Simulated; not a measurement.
# Formation energy of O_i in SiO₂

An O interstitial, placed in a void with 8 neighbours (O_i) in SiO₂ (P3₂21), in a supercell of 72 atoms. The total energies were computed with PBEsol. Zero on the horizontal axis is the valence edge.

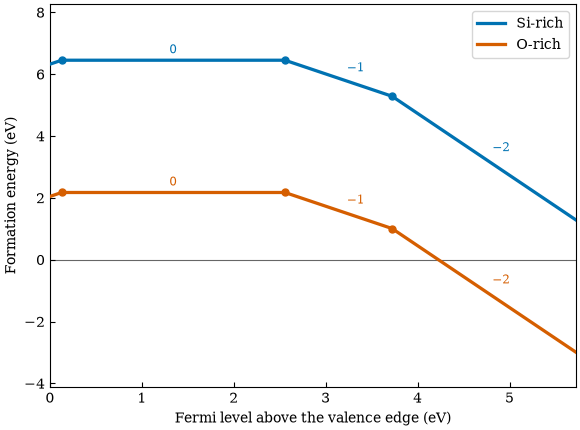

From the valence edge to the conduction edge the lowest charge state goes +1 → 0 → −1 → −2. The transition levels are ε(+1/0) = 0.13 eV, ε(0/−1) = 2.56 eV and ε(−1/−2) = 3.72 eV, counted from the valence edge. ε(+1/0) lies so close to a band edge that a cell of 72 atoms can't tell it from a shallow level. Going from Si-rich to O-rich conditions lowers all formation energies by 4.28 eV and leaves the transition levels where they are. Under O-rich conditions the energy falls below zero for some positions of the Fermi level, where the crystal would take up the defect by itself. Compounds other than the host aren't considered in these limits. Charge states from +1 to −2 were run. Only this site was run; in some charge states another one may be lower. Charged states carry corrections for the periodic images and the potential's zero, of up to 1.25 eV. PBEsol gives a gap of 5.72 eV, probably less than the measured one, and it can misplace deep levels by an eV or more.

Wall times in the study that this comes from, which may hold more runs than are used here:

| run | level | formula | atoms | charge | k-mesh | cutoff | hardware | runs | wall time |
| --- | --- | --- | --- | --- | --- | --- | --- | --- | --- |
| relaxation of atoms | PBEsol | Si24O49 | 73 | -2 | 1×1×1 | 420 eV | 8 threads of Arm Neoverse V2, shared host | 1 | 2 min |
| relaxation of atoms | PBEsol, spin-polarised | Si24O49 | 73 | -2 to +1 | 1×1×1 | 420 eV | 8 threads of Arm Neoverse V2, shared host | 4 | 5.3 to 11 min each |
| relaxation of atoms | PBEsol | Si24O49 | 73 | 0 | 1×1×1 | 420 eV | 8 threads of Arm Neoverse V2, overloaded host | 1 | 5.4 min |
| relaxation of atoms | PBEsol | SiO2 | 18 | 0 | 2×2×1 | 420 eV | 8 threads of Arm Neoverse V2, shared host | 1 | 4 s |
| SCF and bands | PBEsol | SiO2 | 9 | 0 | 7×7×5 | 420 eV | 8 threads of Arm Neoverse V2, shared host | 2 | 8.5 to 9.7 s each |
| SCF, from a saved state | PBEsol | Si24O49 | 73 | -2 to 0 | 2×2×2 | 420 eV | 8 threads of Arm Neoverse V2, shared host | 6 | 46 to 79 s each |
| SCF and fields at the nuclei, from a saved state | PBEsol, spin-polarised | Si24O49 | 73 | -2 to +1 | 2×2×2 | 420 eV | 8 threads of Arm Neoverse V2, shared host | 4 | 86 s to 1.8 min each |
| SCF | PBEsol | SiO2 | 18 | 0 | 4×4×2 | 420 eV | 8 threads of Arm Neoverse V2, shared host | 1 | 4.6 s |
| place-levels (post-processing) | PBEsol | Si24O49 | 73 | 0 | – | – | 8 threads of Arm Neoverse V2, shared host | 1 | 0.65 s |

Each time is that of one step. Some steps read the files of earlier runs, which need not all be listed here.
